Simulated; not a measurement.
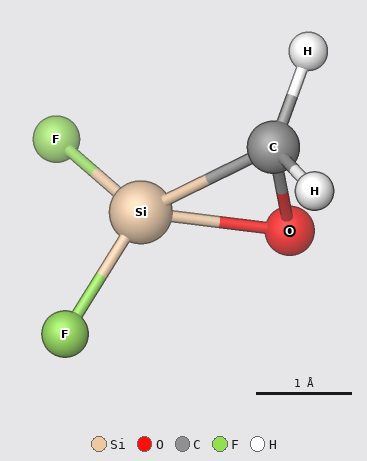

Figure 1. The structure as given in the input (ball-and-stick view, seen at a tilt).

Run report: CH₂F₂OSi, geometry relaxation

System: CH₂F₂OSi.
Method: RKS PBE0-D4/def2-TZVP.

Figures and captions count atoms from 1; the log counts them from 0 in places.

## The input
```yaml
crystal:
  periodic: [false, false, false]
  atoms:
    - {symbol: Si, position_ang: [-0.697353, -0.375083, -0.396105]}
    - {symbol: O, position_ang: [0.140530, -0.657445, -1.755309]}
    - {symbol: C, position_ang: [1.007352, 0.029579, -0.708537]}
    - {symbol: F, position_ang: [-1.199059, -1.627212, 0.408086]}
    - {symbol: F, position_ang: [-1.899714, 0.630563, -0.492785]}
    - {symbol: H, position_ang: [1.833666, -0.604295, -0.393513]}
    - {symbol: H, position_ang: [1.331163, 1.014153, -1.039665]}
basis:
  gaussian: {orbitals: def2-TZVP}
hamiltonian: {xc: pbe0, dispersion: d4}
relax: {f_tol: 0.005, max_steps: 200}
```

Command:
```bash
dft run in.yaml --threads 8 --pin off --events-out ev --progress --plain --max-ram 19148MiB
```

## What the program printed
```
Functional definition: PBE0
  name "PBE0"
  cite "Adamo & Barone, J. Chem. Phys. 110, 6158 (1999) doi:10.1063/1.478522"
  cite "Perdew, Burke & Ernzerhof, Phys. Rev. Lett. 77, 3865 (1996) doi:10.1103/PhysRevLett.77.3865"
  parent pbe
  parameter a = 0.25
  parameter kappa = 0.804
  parameter beta = 0.06672455060314922
  exchange = (1 - a)*pbe_x(kappa = kappa, mu = beta*pi^2/3) + a*exact_x
  correlation = pbe_c(beta = beta)
999 factors; their error is unknown
mean field evaluation 1: about -16416.3914 eV, gradient 6.3e1 eV
mean field evaluation 2: about -16408.3359 eV, gradient 9.3e1 eV
mean field evaluation 4: about -16423.0358 eV, gradient 4.1e0 eV
mean field evaluation 8: about -16423.0625 eV, gradient 7.0e-2 eV
mean field evaluation 16: about -16423.1154 eV, gradient 3.6e-5 eV
mean field -16423.11539634 eV, -603.5383588279 hartree, gradient 3.6e-5 eV, S^2 0.000000; 0 other end points of the search recorded, 0 dependent functions left out
the calculation of the forces begins
reference -16423.11542091 eV, -603.5383597311 hartree; 24, 24 occupied and 149, 149 virtual orbitals, 999 factors
relax step   1: F+E_penalty+E_count = -16423.22589092 eV  Δ(F+E_penalty+E_count) = +0.000e0 eV  max|allowed force component| = 5.531e-1 eV/Å  Δτ_max = 0.0000 Å  (26 SCF iters, accepted)
these checks for a lower state are left out or cut short: starts, cluster_reference, orbital_swaps, neighbouring_geometries, increment
999 factors; their error is unknown
mean field -16423.12456241 eV, -603.5386956751 hartree, gradient 2.5e-5 eV, S^2 0.000000; 0 other end points of the search recorded, 0 dependent functions left out
the calculation of the forces begins
reference -16423.12458708 eV, -603.5386965814 hartree; 24, 24 occupied and 149, 149 virtual orbitals, 999 factors
relax step   2: F+E_penalty+E_count = -16423.23509329 eV  Δ(F+E_penalty+E_count) = -9.202e-3 eV  max|allowed force component| = 3.110e-1 eV/Å  Δτ_max = 0.0189 Å  (31 SCF iters, accepted)
these checks for a lower state are left out or cut short: starts, cluster_reference, orbital_swaps, neighbouring_geometries, increment
999 factors; their error is unknown
mean field -16423.12845624 eV, -603.5388387704 hartree, gradient 2.5e-5 eV, S^2 0.000000; 0 other end points of the search recorded, 0 dependent functions left out
the calculation of the forces begins
reference -16423.12848095 eV, -603.5388396786 hartree; 24, 24 occupied and 149, 149 virtual orbitals, 999 factors
relax step   3: F+E_penalty+E_count = -16423.23900444 eV  Δ(F+E_penalty+E_count) = -3.911e-3 eV  max|allowed force component| = 1.090e-1 eV/Å  Δτ_max = 0.0168 Å  (31 SCF iters, accepted)
these checks for a lower state are left out or cut short: starts, cluster_reference, orbital_swaps, neighbouring_geometries, increment
999 factors; their error is unknown
mean field evaluation 32: about -16423.0747 eV, gradient 7.4e-1 eV
mean field -16423.12927058 eV, -603.5388686968 hartree, gradient 2.5e-5 eV, S^2 0.000000; 0 other end points of the search recorded, 0 dependent functions left out
the calculation of the forces begins
reference -16423.12929529 eV, -603.5388696050 hartree; 24, 24 occupied and 149, 149 virtual orbitals, 999 factors
relax step   4: F+E_penalty+E_count = -16423.23983619 eV  Δ(F+E_penalty+E_count) = -8.317e-4 eV  max|allowed force component| = 7.953e-2 eV/Å  Δτ_max = 0.0053 Å  (32 SCF iters, accepted)
these checks for a lower state are left out or cut short: starts, cluster_reference, orbital_swaps, neighbouring_geometries, increment
999 factors; their error is unknown
mean field -16423.12952107 eV, -603.5388779023 hartree, gradient 2.5e-5 eV, S^2 0.000000; 0 other end points of the search recorded, 0 dependent functions left out
the calculation of the forces begins
reference -16423.12954578 eV, -603.5388788105 hartree; 24, 24 occupied and 149, 149 virtual orbitals, 999 factors
relax step   5: F+E_penalty+E_count = -16423.24007615 eV  Δ(F+E_penalty+E_count) = -2.400e-4 eV  max|allowed force component| = 1.212e-2 eV/Å  Δτ_max = 0.0029 Å  (32 SCF iters, accepted)
these checks for a lower state are left out or cut short: starts, cluster_reference, orbital_swaps, neighbouring_geometries, increment
999 factors; their error is unknown
mean field -16423.12954764 eV, -603.5388788788 hartree, gradient 2.5e-5 eV, S^2 0.000000; 0 other end points of the search recorded, 0 dependent functions left out
the calculation of the forces begins
reference -16423.12957236 eV, -603.5388797870 hartree; 24, 24 occupied and 149, 149 virtual orbitals, 999 factors
relax step   6: F+E_penalty+E_count = -16423.24009655 eV  Δ(F+E_penalty+E_count) = -2.039e-5 eV  max|allowed force component| = 5.420e-3 eV/Å  Δτ_max = 0.0011 Å  (33 SCF iters, accepted)
these checks for a lower state are left out or cut short: starts, cluster_reference, orbital_swaps, neighbouring_geometries, increment
999 factors; their error is unknown
mean field -16423.12955123 eV, -603.5388790108 hartree, gradient 2.5e-5 eV, S^2 0.000000; 0 other end points of the search recorded, 0 dependent functions left out
the calculation of the forces begins
reference -16423.12957595 eV, -603.5388799191 hartree; 24, 24 occupied and 149, 149 virtual orbitals, 999 factors
relax step   7: F+E_penalty+E_count = -16423.24009834 eV  Δ(F+E_penalty+E_count) = -1.792e-6 eV  max|allowed force component| = 8.921e-4 eV/Å  Δτ_max = 0.0003 Å  (32 SCF iters, accepted)
999 factors; their error is unknown
mean field evaluation 64: about -16423.1296 eV, gradient 3.8e-3 eV
```

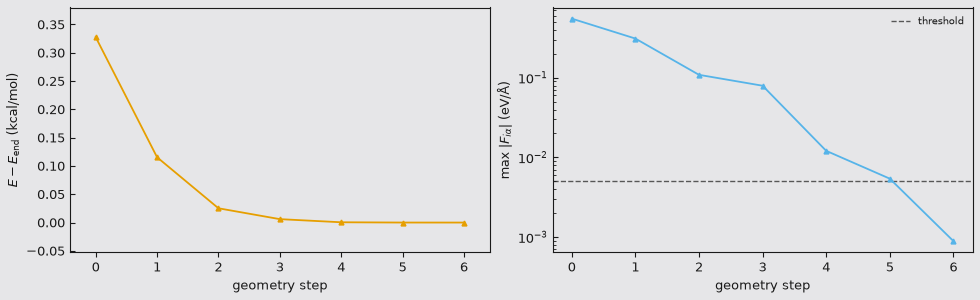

Figure 2. Progress of the relaxation, step by step (the first geometry is step 0 here and step 1 in the log).

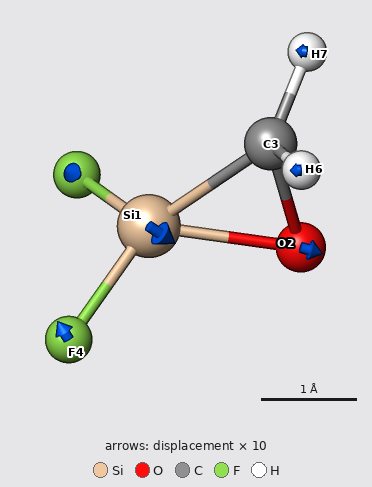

Figure 3. The starting structure with the displacements as blue arrows, magnified 10 times (ball-and-stick view, seen at a tilt). The two geometries are laid on each other by the best rigid fit. After 6 geometry steps the energy has fallen by 0.33 kcal/mol. Largest force component: 0.55 eV/Å at the start, 0.00089 eV/Å at the end. The atom that moves furthest after the best rigid fit is Si1 (0.038 Å). Largest moves by element: Si 0.038 Å, O 0.025 Å, F 0.023 Å, H 0.013 Å, C 0.003 Å. Among the contacts that change: O2–C3 1.523 → 1.536 Å, Si1–O2 1.621 → 1.614 Å, Si1–C3 1.780 → 1.775 Å. Among the angles that change: O2–Si1–F4 117.1° → 119.2°. (Atoms are counted from 1 in the order of the input.)

```
mean field -16423.12955123 eV, -603.5388790108 hartree, gradient 2.5e-5 eV, S^2 0.000000; 1 other end points of the search recorded, 0 dependent functions left out
the calculation of the forces begins
reference -16423.12957595 eV, -603.5388799191 hartree; 24, 24 occupied and 149, 149 virtual orbitals, 999 factors
Total energy: -16423.24012305 eV, -603.5429424503 hartree
Atom 0 at    -0.697141    -0.389030    -0.431426 Å, force     0.000853     0.000287    -0.000015 eV/Å
Atom 1 at     0.149279    -0.663772    -1.778201 Å, force     0.000766     0.000179    -0.000110 eV/Å
Atom 2 at     1.005248     0.029417    -0.707210 Å, force    -0.000050    -0.000234    -0.000473 eV/Å
Atom 3 at    -1.197592    -1.609145     0.423072 Å, force    -0.000362    -0.000892     0.000629 eV/Å
Atom 4 at    -1.892723     0.629963    -0.470586 Å, force    -0.000886     0.000740    -0.000022 eV/Å
Atom 5 at     1.826480    -0.604397    -0.383131 Å, force    -0.000249     0.000208    -0.000113 eV/Å
Atom 6 at     1.323034     1.017224    -1.030348 Å, force    -0.000073    -0.000287     0.000104 eV/Å
Dipole moment:     0.237620     0.163109     0.223849 e Å
```

## Trajectory as extended XYZ (Å, eV, eV/Å), 7 frames, from step=1 to step=7
```
7
Properties=species:S:1:pos:R:3:forces:R:3 step=1 energy=-16423.22589
Si   -0.6974   -0.3751   -0.3961    0.1397  -0.1757  -0.5531
O     0.1405   -0.6574   -1.7553   -0.0456   0.0264   0.1019
C     1.0074    0.0296   -0.7085    0.0506   0.0244   0.0214
F    -1.1991   -1.6272    0.4081   -0.0447   0.0878   0.1561
F    -1.8997    0.6306   -0.4928   -0.0251   0.0242   0.1810
H     1.8337   -0.6043   -0.3935   -0.0384   0.0106   0.0444
H     1.3312    1.0142   -1.0397   -0.0365   0.0023   0.0482
7
Properties=species:S:1:pos:R:3:forces:R:3 step=2 energy=-16423.23509
Si   -0.6986   -0.3824   -0.4135    0.1545  -0.0753  -0.3110
O     0.1434   -0.6618   -1.7686   -0.0385   0.0055   0.0431
C     1.0050    0.0263   -0.7148    0.0086   0.0558   0.1341
F    -1.1921   -1.6212    0.4170   -0.0585   0.0680   0.0682
F    -1.8927    0.6361   -0.4838   -0.0292  -0.0265   0.1056
H     1.8274   -0.6037   -0.3837   -0.0200  -0.0082  -0.0223
H     1.3242    1.0170   -1.0306   -0.0168  -0.0194  -0.0178
7
Properties=species:S:1:pos:R:3:forces:R:3 step=3 energy=-16423.23900
Si   -0.6999   -0.3889   -0.4289    0.1090   0.0059  -0.0703
O     0.1507   -0.6627   -1.7764   -0.0908  -0.0335  -0.0137
C     1.0023    0.0274   -0.7101    0.0457   0.0434   0.0739
F    -1.1908   -1.6144    0.4237   -0.0470   0.0398  -0.0098
F    -1.8897    0.6369   -0.4748   -0.0182  -0.0532   0.0273
H     1.8237   -0.6047   -0.3821   -0.0003   0.0017  -0.0048
H     1.3202    1.0167   -1.0293    0.0017  -0.0041  -0.0026
7
Properties=species:S:1:pos:R:3:forces:R:3 step=4 energy=-16423.23984
Si   -0.6972   -0.3888   -0.4308    0.0302  -0.0167  -0.0651
O     0.1481   -0.6650   -1.7804   -0.0057   0.0300   0.0795
C     1.0047    0.0289   -0.7079   -0.0382  -0.0139  -0.0052
F    -1.1938   -1.6109    0.4236   -0.0158   0.0227  -0.0037
F    -1.8904    0.6333   -0.4721   -0.0015  -0.0236   0.0148
H     1.8244   -0.6045   -0.3814    0.0189  -0.0104  -0.0057
H     1.3208    1.0174   -1.0287    0.0122   0.0120  -0.0147
7
Properties=species:S:1:pos:R:3:forces:R:3 step=5 energy=-16423.24008
Si   -0.6972   -0.3891   -0.4316   -0.0010  -0.0016  -0.0031
O     0.1491   -0.6640   -1.7785    0.0007   0.0048   0.0115
C     1.0050    0.0296   -0.7066   -0.0077  -0.0071  -0.0121
F    -1.1963   -1.6098    0.4233   -0.0048   0.0091  -0.0036
F    -1.8920    0.6311   -0.4711    0.0011  -0.0100   0.0040
H     1.8258   -0.6047   -0.3830    0.0067  -0.0002   0.0027
H     1.3222    1.0172   -1.0303    0.0051   0.0051   0.0006
7
Properties=species:S:1:pos:R:3:forces:R:3 step=6 energy=-16423.24010
Si   -0.6972   -0.3891   -0.4315   -0.0020   0.0015   0.0054
O     0.1491   -0.6638   -1.7782    0.0041   0.0000  -0.0032
C     1.0052    0.0295   -0.7070   -0.0008  -0.0014  -0.0028
F    -1.1973   -1.6093    0.4231   -0.0013   0.0023  -0.0011
F    -1.8926    0.6302   -0.4707    0.0002  -0.0027   0.0009
H     1.8264   -0.6044   -0.3831   -0.0001   0.0001   0.0004
H     1.3230    1.0172   -1.0303   -0.0001   0.0001   0.0004
7
Properties=species:S:1:pos:R:3:forces:R:3 step=7 energy=-16423.24010
Si   -0.6971   -0.3890   -0.4314    0.0009   0.0003   0.0000
O     0.1493   -0.6638   -1.7782    0.0008   0.0002  -0.0001
C     1.0052    0.0294   -0.7072   -0.0001  -0.0002  -0.0005
F    -1.1976   -1.6091    0.4231   -0.0004  -0.0009   0.0006
F    -1.8927    0.6300   -0.4706   -0.0009   0.0007   0.0000
H     1.8265   -0.6044   -0.3831   -0.0002   0.0002  -0.0001
H     1.3230    1.0172   -1.0303   -0.0001  -0.0003   0.0001
```

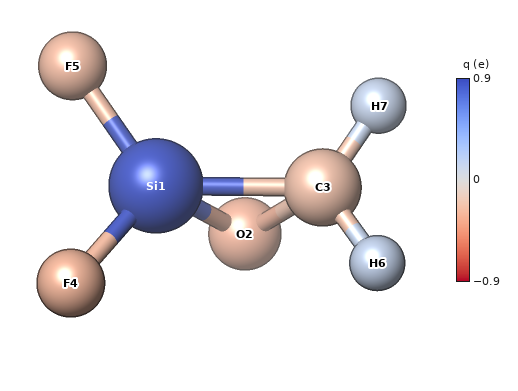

Figure 4. Mulliken charges, as the colour of each atom (ball-and-stick view, seen at a tilt; atoms are numbered from 1 in the order of the input; Mulliken charges depend strongly on the basis). By element: Si +0.85, O −0.35, C −0.23, F −0.28 and H +0.14 e.

## Key numbers

- outcome: converged
- total energy: −16423.2401 eV
- mean-field energy: −16423.1296 eV
- dispersion energy: −0.1105 eV
- SCF solution under orbital rotations: stable
- largest force (length of the vector) at the end: 0.001 eV/Å
- dipole moment: 1.75 D
- hardware: 8 threads of Oxide Virtual Turin-like, 27 GiB of memory available, shared host
- wall time: 14 s (CPU time 65 s)
- peak memory: 0.51 GiB
